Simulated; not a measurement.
# Hf4N4O: geometry relaxation (part 1 of 3)

The run: geometry relaxation of Hf4N4O (slab, 9 atoms in the cell). Method and program: DFT PBEsol, scalar-relativistic, plane waves, PAW, no spin polarisation.

The structure derives from an entry of the Crystallography Open Database. The input holds or restrains some coordinates. Forces given for the steps count only the free coordinates. It belongs to a series of runs on one base structure; here: O put at a hollow Hf-Hf site.

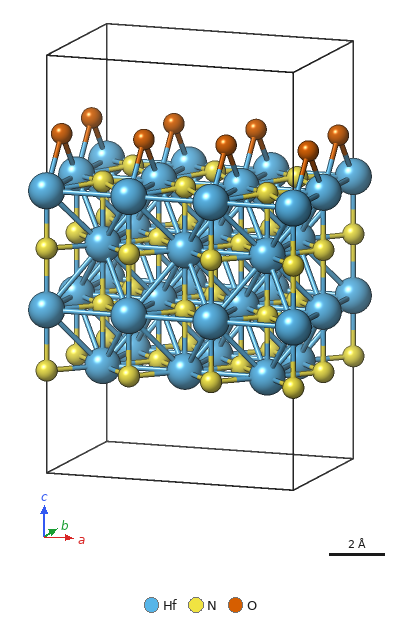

Figure 1. The input geometry (ball-and-stick view of the 3 × 2 repeat of the cell, with the vacuum cut short, seen slightly off an axis). An atom can appear more than once, as a periodic image.

Results in brief:

| quantity | value |
| --- | --- |
| outcome | converged under the restraints of the input |
| electrons treated | 130 |
| free energy | −64480.0111 eV |
| work function, top face | 7.28 eV |
| work function, bottom face | 2.15 eV |
| Fermi energy | 5.459 eV |
| gap on the k-point mesh | none (metallic) |
| final volume | 260.92 Å³ |
| work function (upper face) | 7.28 eV |
| largest force (length of the vector) at the end, held atoms and coordinates included | 1.702 eV/Å |
| hardware | 2 threads of Arm Neoverse V1, 24 GiB of memory available, shared host |
| wall time | 9.2 min (CPU time 18 min) |
| peak memory | 0.82 GiB |

Notes:

Notes on the run: the exchange-correlation potential is rough where the density is thin. Spin–orbit coupling is left out, which matters for Hf.

The input:
```yaml
crystal:
  lattice:
    - [3.1830776025, 0.0, 0.0]
    - [0.0, 3.1830776025, 0.0]
    - [0.0, 0.0, 25.7523272733]
  atoms:
    - { symbol: Hf, position: [0.5, 0.5, 0.330067256] }
    - { symbol: "N", position: [0.0, 0.0, 0.330067256] }
    - { symbol: Hf, position: [0.0, 0.0, 0.4174681241] }
    - { symbol: "N", position: [0.5, 0.5, 0.4174681241] }
    - { symbol: Hf, position: [0.5, 0.5, 0.5047187387] }
    - { symbol: "N", position: [0.0, 0.0, 0.5058135835] }
    - { symbol: Hf, position: [0.0, 0.0, 0.5887746988] }
    - { symbol: "N", position: [0.5, 0.5, 0.5949915603] }
    - { symbol: O, position: [0.0, 0.5, 0.6594517538] }
basis:
  ecutwfc: 420
kpoints:
  mp_grid: { grid: [9, 9, 1] }
hamiltonian:
  xc: pbesol
scf:
  occupations: { method: gaussian, width: 0.1 }
output:
  forces: true
  eigenvalues: true
  write_density: true
  write_potential: true
  elf: true
  volumetric_format: npy
relax:
  adjacent_minimum: "off"
  f_tol: 0.03
  max_steps: 70
  constraints: [{ sites: [0, 1, 2, 3] }]
efield:
  axis: 3
  dipole_correction: true
  ramp_width: 0.04
```

Command:
```bash
dft run input.yaml --threads 2 --pin off --max-ram 5120MiB --backend cpu --events-out ev --progress --plain --runs-dir out
```

Output:
```
Engine: dft, aarch64-unknown-linux-gnu
Pseudopotentials: kind: paw
Pseudopotential: Hf, paw, valence charge 26, recommended cutoff 420 eV (normal), Hf.paw
Pseudopotential: N, paw, valence charge 5, recommended cutoff 420 eV (normal), N.paw
Pseudopotential: O, paw, valence charge 6, recommended cutoff 420 eV (normal), O.paw
Functional definition: PBEsol
  exchange = pbesol_x
  correlation = pbesol_c
Crystal: 9 atoms, lattice volume = 260.922 Å³
Basis set: ecut = 420 eV, 5135 PW (Γ), exchange–correlation on 48×48×360 points (8 copies of the dense FFT grid, shifted against one another)
Bands: 78, of which v1, the nominal top of the filled ones, is band 65 counted from 1 (64 counted from 0)
Symmetry: 4 space group operations
Space group: Pmm2 (ITA 25), of the structure as read, at distance tolerance 6.4e-5 Å
k-points: 25 of 81
Non-local potential: Hf, projectors of the file, l = 0: 3, l = 1: 2, l = 2: 2, l = 3: 3
Non-local potential: N, projectors of the file, l = 0: 2, l = 1: 2, l = 2: 1
Non-local potential: O, projectors of the file, l = 0: 2, l = 1: 2, l = 2: 1
PAW form: soft (Blöchl's): semilocal exchange-correlation on the pseudo side does not see the compensation charge
PAW frozen core: Hf, regenerated for the run's functional, and the local potential with it (the file was generated under x = pbe(κ = 0.804, μ = 0.2195149727645171), c = pbe(β = 0.06672455060314922))
PAW frozen core: N, regenerated for the run's functional, and the local potential with it (the file was generated under x = pbe(κ = 0.804, μ = 0.2195149727645171), c = pbe(β = 0.06672455060314922))
PAW frozen core: O, regenerated for the run's functional, and the local potential with it (the file was generated under x = pbe(κ = 0.804, μ = 0.2195149727645171), c = pbe(β = 0.06672455060314922))
PAW one-centre angular grid: Hf, 590 points (default); XC on 64 Gauss nodes
PAW one-centre angular grid: N, 110 points (default); XC on 64 Gauss nodes
PAW one-centre angular grid: O, 110 points (default); XC on 64 Gauss nodes
Initial density: superposition of atomic densities (neutral atoms: chi_scale 0, normalization atom), corrected by the library's trained network
Initial wavefunctions: pseudopotential atomic-orbital guess
Functional: x = pbesol(κ = 0.804, μ = 0.12345679012345678), c = pbesol(β = 0.046)
SCF iter   1: F=—  HF=-64476.418914 eV  |F-HF|=—  |Δ(HF+E_count)|=         —  Δρ=1.10e-2  dr2=2.94e-1  ethr=1.77e-3  p=-0.308 e·Å  D=-2.14e-1 V/Å  ΔV_dip=5.51 eV  dr2_dipole=1.57e-3  V_vac-E_F(+/−)=8.58/3.07 eV  ⟨swp⟩=6.8  Hψ=8184  notcnv=0  defer=22
efield: sawtooth ramp at fractional position 0.9748 (placed from the atoms, in the widest stretch of the axis that holds none; the zero of the levels goes with the place), width 0.0400; the density the first Hamiltonian is built on has a dipole p = -0.308 e·Å; the dipole correction subtracts the counter field D = -2.14e-1 V/Å, which shifts the + side's vacuum level by +5.51 eV against the − side's; the planar-averaged density in the ramp window peaks in size at 2.5e-5 e/Å³
preconditioner: auto → LDOS  [metal: Δε(μ)=0.024 eV  Ē_g=17.087 eV  σ=0.100 eV  W_gap=0.13  n_scr=62 (ndim 8)  ℏωp=25.4 eV  f_vac=0.578  D(μ)=5.33/eV (n_scr^D=14)  β→1.0]
SCF iter   2: F=—  HF=-64476.401233 eV  |F-HF|=—  |Δ(HF+E_count)|=   1.77e-2  Δρ=9.07e-3  dr2=2.06e-1  ethr=2.26e-4  p=-0.312 e·Å  D=-2.16e-1 V/Å  ΔV_dip=5.57 eV  dr2_dipole=4.10e-2  V_vac-E_F(+/−)=8.54/2.97 eV  ⟨swp⟩=2.6  Hψ=3957  notcnv=0  defer=150
SCF iter   3: F=—  HF=-64476.372314 eV  |F-HF|=—  |Δ(HF+E_count)|=   2.89e-2  Δρ=1.37e-3  dr2=1.11e-2  ethr=1.59e-4  p=-0.314 e·Å  D=-2.18e-1 V/Å  ΔV_dip=5.60 eV  dr2_dipole=7.89e-5  V_vac-E_F(+/−)=8.56/2.96 eV  ⟨swp⟩=2.7  Hψ=3242  notcnv=0  defer=150
SCF iter   4: F=—  HF=-64476.371774 eV  |F-HF|=—  |Δ(HF+E_count)|=   5.39e-4  Δρ=8.14e-4  dr2=6.46e-3  ethr=8.56e-6  p=-0.318 e·Å  D=-2.21e-1 V/Å  ΔV_dip=5.68 eV  dr2_dipole=1.31e-3  V_vac-E_F(+/−)=8.58/2.90 eV  ⟨swp⟩=2.8  Hψ=3688  notcnv=0  defer=150
SCF iter   5: F=—  HF=-64476.371719 eV  |F-HF|=—  |Δ(HF+E_count)|=   5.50e-5  Δρ=4.04e-4  dr2=1.65e-3  ethr=4.97e-6  p=-0.319 e·Å  D=-2.21e-1 V/Å  ΔV_dip=5.70 eV  dr2_dipole=2.60e-4  V_vac-E_F(+/−)=8.59/2.88 eV  ⟨swp⟩=2.2  Hψ=2556  notcnv=0  defer=150
SCF iter   6: F=—  HF=-64476.371930 eV  |F-HF|=—  |Δ(HF+E_count)|=   2.11e-4  Δρ=2.41e-4  dr2=2.19e-4  ethr=1.27e-6  p=-0.322 e·Å  D=-2.23e-1 V/Å  ΔV_dip=5.74 eV  dr2_dipole=2.32e-6  V_vac-E_F(+/−)=8.59/2.85 eV  ⟨swp⟩=2.1  Hψ=2558  notcnv=0  defer=150
SCF iter   7: F=—  HF=-64476.371943 eV  |F-HF|=—  |Δ(HF+E_count)|=   1.26e-5  Δρ=7.64e-5  dr2=3.07e-5  ethr=1.68e-7  p=-0.323 e·Å  D=-2.24e-1 V/Å  ΔV_dip=5.76 eV  dr2_dipole=9.67e-7  V_vac-E_F(+/−)=8.60/2.84 eV  ⟨swp⟩=2.6  Hψ=3172  notcnv=0  defer=150
SCF iter   8: F=-64476.371951 eV  HF=-64476.371969 eV  |F-HF|=1.78e-5  |Δ(HF+E_count)|=   2.63e-5  Δρ=4.45e-5  dr2=1.98e-5  ethr=1.73e-8  p=-0.324 e·Å  D=-2.24e-1 V/Å  ΔV_dip=5.78 eV  dr2_dipole=4.19e-6  V_vac-E_F(+/−)=8.60/2.82 eV  ⟨swp⟩=25.6  Hψ=28179  notcnv=0
SCF 1 converged in 8 iterations: F = -64476.371951 eV  dr2 = 1.98e-5
  greatest PAW one-centre occupation: 0.998 electrons in one spin orbital (limit 2), on the Hf atom at site 6 (counted from 0), in its partial waves of l = 3
relax step   1: F+E_penalty+E_count = -64476.37195141 eV  Δ(F+E_penalty+E_count) = +0.000e0 eV  max|allowed force component| = 6.886e0 eV/Å  Δτ_max = 0.0000 Å  (8 SCF iters, dr2 threshold 2.25e-5 eV, accepted)
Initial density: handed on by an earlier stage of this run
Initial wavefunctions: those handed on with the density
SCF iter   1: F=—  HF=-64478.504909 eV  |F-HF|=—  |Δ(HF+E_count)|=         —  Δρ=3.58e-2  dr2=1.33e1  ethr=3.10e-3  p=-0.324 e·Å  D=-2.24e-1 V/Å  ΔV_dip=5.78 eV  dr2_dipole=5.43e0  V_vac-E_F(+/−)=8.86/3.08 eV  ⟨swp⟩=4.1  Hψ=5097  notcnv=0  defer=84
efield: sawtooth ramp at fractional position 0.9748 (handed on by an earlier solve), width 0.0400; the density the first Hamiltonian is built on has a dipole p = -0.324 e·Å; the dipole correction subtracts the counter field D = -2.24e-1 V/Å, which shifts the + side's vacuum level by +5.78 eV against the − side's; the planar-averaged density in the ramp window peaks in size at 2.0e-6 e/Å³
preconditioner: auto → LDOS  [insulator: Δε(μ)=0.242 eV  Ē_g=17.186 eV  σ=0.100 eV  W_gap=0.86  n_scr=62 (ndim 8)  ℏωp=25.4 eV  f_vac=0.576  D(μ)=1.39/eV (n_scr^D=8)  ε∞_Penn≈3.2  β→1.0]
SCF iter   2: F=—  HF=-64480.418919 eV  |F-HF|=—  |Δ(HF+E_count)|=    1.91e0  Δρ=7.97e-2  dr2=1.45e2  ethr=3.10e-3  p=-0.469 e·Å  D=-3.26e-1 V/Å  ΔV_dip=8.38 eV  dr2_dipole=9.19e1  V_vac-E_F(+/−)=8.83/0.45 eV  ⟨swp⟩=3.0  Hψ=3689  notcnv=0  defer=157  recentre
SCF iter   3: F=—  HF=-64478.214060 eV  |F-HF|=—  |Δ(HF+E_count)|=    2.20e0  Δρ=1.80e-2  dr2=3.52e0  ethr=3.10e-3  p=-0.325 e·Å  D=-2.26e-1 V/Å  ΔV_dip=5.81 eV  dr2_dipole=1.49e0  V_vac-E_F(+/−)=8.63/2.82 eV  ⟨swp⟩=2.4  Hψ=3639  notcnv=0  defer=134
SCF iter   4: F=—  HF=-64478.148410 eV  |F-HF|=—  |Δ(HF+E_count)|=   6.57e-2  Δρ=6.49e-3  dr2=9.92e-1  ethr=2.71e-3  p=-0.323 e·Å  D=-2.24e-1 V/Å  ΔV_dip=5.78 eV  dr2_dipole=5.86e-1  V_vac-E_F(+/−)=8.37/2.60 eV  ⟨swp⟩=1.8  Hψ=2329  notcnv=0  defer=135
SCF iter   5: F=—  HF=-64478.137487 eV  |F-HF|=—  |Δ(HF+E_count)|=   1.09e-2  Δρ=2.74e-3  dr2=2.02e-2  ethr=7.63e-4  p=-0.314 e·Å  D=-2.18e-1 V/Å  ΔV_dip=5.61 eV  dr2_dipole=5.75e-3  V_vac-E_F(+/−)=8.32/2.71 eV  ⟨swp⟩=2.0  Hψ=2548  notcnv=0  defer=149
SCF iter   6: F=—  HF=-64478.134583 eV  |F-HF|=—  |Δ(HF+E_count)|=   2.90e-3  Δρ=2.51e-3  dr2=4.26e-2  ethr=1.56e-5  p=-0.310 e·Å  D=-2.15e-1 V/Å  ΔV_dip=5.54 eV  dr2_dipole=1.79e-2  V_vac-E_F(+/−)=8.29/2.75 eV  ⟨swp⟩=2.2  Hψ=3035  notcnv=0  defer=147
SCF iter   7: F=—  HF=-64478.133944 eV  |F-HF|=—  |Δ(HF+E_count)|=   6.39e-4  Δρ=7.30e-4  dr2=9.25e-3  ethr=1.56e-5  p=-0.308 e·Å  D=-2.14e-1 V/Å  ΔV_dip=5.51 eV  dr2_dipole=4.54e-3  V_vac-E_F(+/−)=8.25/2.75 eV  ⟨swp⟩=1.3  Hψ=1911  notcnv=0  defer=147
SCF iter   8: F=—  HF=-64478.134106 eV  |F-HF|=—  |Δ(HF+E_count)|=   1.62e-4  Δρ=5.28e-4  dr2=3.96e-3  ethr=7.11e-6  p=-0.307 e·Å  D=-2.13e-1 V/Å  ΔV_dip=5.48 eV  dr2_dipole=1.87e-3  V_vac-E_F(+/−)=8.23/2.76 eV  ⟨swp⟩=1.8  Hψ=1888  notcnv=0  defer=147
SCF iter   9: F=—  HF=-64478.134228 eV  |F-HF|=—  |Δ(HF+E_count)|=   1.22e-4  Δρ=1.45e-4  dr2=9.96e-5  ethr=3.05e-6  p=-0.305 e·Å  D=-2.12e-1 V/Å  ΔV_dip=5.45 eV  dr2_dipole=1.41e-5  V_vac-E_F(+/−)=8.22/2.77 eV  ⟨swp⟩=2.0  Hψ=2541  notcnv=0  defer=147
SCF iter  10: F=—  HF=-64478.134264 eV  |F-HF|=—  |Δ(HF+E_count)|=   3.64e-5  Δρ=1.00e-4  dr2=1.87e-4  ethr=7.66e-8  p=-0.305 e·Å  D=-2.12e-1 V/Å  ΔV_dip=5.45 eV  dr2_dipole=1.04e-4  V_vac-E_F(+/−)=8.23/2.78 eV  ⟨swp⟩=26.1  Hψ=28523  notcnv=0
SCF iter  11: F=-64478.134262 eV  HF=-64478.134265 eV  |F-HF|=3.16e-6  |Δ(HF+E_count)|=   1.03e-6  Δρ=4.05e-5  dr2=6.88e-6  ethr=7.66e-8  p=-0.306 e·Å  D=-2.12e-1 V/Å  ΔV_dip=5.46 eV  dr2_dipole=5.08e-7  V_vac-E_F(+/−)=8.23/2.78 eV  ⟨swp⟩=17.4  Hψ=23562  notcnv=0
SCF 2 converged in 11 iterations: F = -64478.134262 eV  dr2 = 6.88e-6
  Residual-converged pass: ⟨swp⟩=1.0  Hψ=2050  notcnv=0  max |occ|·‖R‖ = 7.0e-9 eV (tolerance 1.0e-8 eV)  dr2=6.88e-6  dr2_onsite=1.27e-6  max |Δocc| = 3.4e-11
relax step   2: F+E_penalty+E_count = -64478.13426224 eV  Δ(F+E_penalty+E_count) = -1.762e0 eV  max|allowed force component| = 4.749e0 eV/Å  Δτ_max = 0.1920 Å  (11 SCF iters, dr2 threshold 1.00e-4 eV, accepted)
[... from here on the SCF iterations and repeated set-up lines of each step are left out, up to the last step ...]
SCF 3 converged in 13 iterations: F = -64479.375760 eV  dr2 = 7.61e-5
relax step   3: F+E_penalty+E_count = -64479.37576045 eV  Δ(F+E_penalty+E_count) = -1.241e0 eV  max|allowed force component| = 1.862e0 eV/Å  Δτ_max = 0.1950 Å  (13 SCF iters, dr2 threshold 1.00e-4 eV, accepted)
SCF 4 converged in 7 iterations: F = -64479.721496 eV  dr2 = 8.25e-5
relax step   4: F+E_penalty+E_count = -64479.72149590 eV  Δ(F+E_penalty+E_count) = -3.457e-1 eV  max|allowed force component| = 2.370e0 eV/Å  Δτ_max = 0.1947 Å  (7 SCF iters, dr2 threshold 1.00e-4 eV, accepted)
SCF 5 converged in 11 iterations: F = -64479.951729 eV  dr2 = 6.14e-6
relax step   5: F+E_penalty+E_count = -64479.95172890 eV  Δ(F+E_penalty+E_count) = -2.302e-1 eV  max|allowed force component| = 5.423e-1 eV/Å  Δτ_max = 0.1947 Å  (11 SCF iters, dr2 threshold 1.00e-4 eV, accepted)
SCF 6 converged in 8 iterations: F = -64479.976923 eV  dr2 = 1.61e-5
relax step   6: F+E_penalty+E_count = -64479.97692341 eV  Δ(F+E_penalty+E_count) = -2.519e-2 eV  max|allowed force component| = 7.145e-1 eV/Å  Δτ_max = 0.1952 Å  (8 SCF iters, dr2 threshold 1.84e-5 eV, accepted)
SCF 7 converged in 7 iterations: F = -64480.010650 eV  dr2 = 3.38e-6
relax step   7: F+E_penalty+E_count = -64480.01065009 eV  Δ(F+E_penalty+E_count) = -3.373e-2 eV  max|allowed force component| = 1.178e-1 eV/Å  Δτ_max = 0.0505 Å  (7 SCF iters, dr2 threshold 3.19e-5 eV, accepted)
SCF 8 converged in 8 iterations: F = -64480.010577 eV  dr2 = 1.60e-8
relax step   8: F+E_penalty+E_count = -64480.01057737 eV  Δ(F+E_penalty+E_count) = +7.271e-5 eV  max|allowed force component| = 1.238e-1 eV/Å  Δτ_max = 0.0137 Å  (8 SCF iters, rejected (line search))
SCF 9 converged in 8 iterations: F = -64480.010652 eV  dr2 = 7.89e-8
relax step   9: F+E_penalty+E_count = -64480.01065181 eV  Δ(F+E_penalty+E_count) = -1.718e-6 eV  max|allowed force component| = 1.171e-1 eV/Å  Δτ_max = 0.0000 Å  (8 SCF iters, accepted)
SCF 10 converged in 8 iterations: F = -64480.010597 eV  dr2 = 5.99e-8
relax step  10: F+E_penalty+E_count = -64480.01059725 eV  Δ(F+E_penalty+E_count) = +5.456e-5 eV  max|allowed force component| = 1.217e-1 eV/Å  Δτ_max = 0.0132 Å  (8 SCF iters, rejected (line search))
```
